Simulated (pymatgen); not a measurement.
# Which substance is it?

The powder pattern below belongs to one of these crystals of the face-centred cubic type: Pt (a = 3.92 Å), Au (a = 4.08 Å), Ni (a = 3.52 Å) or Pb (a = 4.95 Å). It was simulated for Cu Kα radiation (1.5418 Å). Which one?

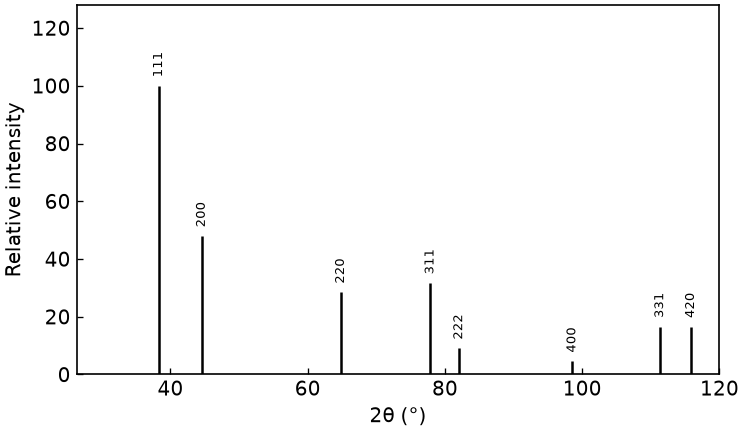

**Answer.** (311) stands at 2θ = 77.84°, so d = 1.5418 / (2 sin 38.920°) = 1.227 Å and a = d√11 = 4.07 Å. That is Au.

Measured cost: 3.6 s on 1 thread of Arm Neoverse N1, shared host (pymatgen, X-ray powder pattern, Au).
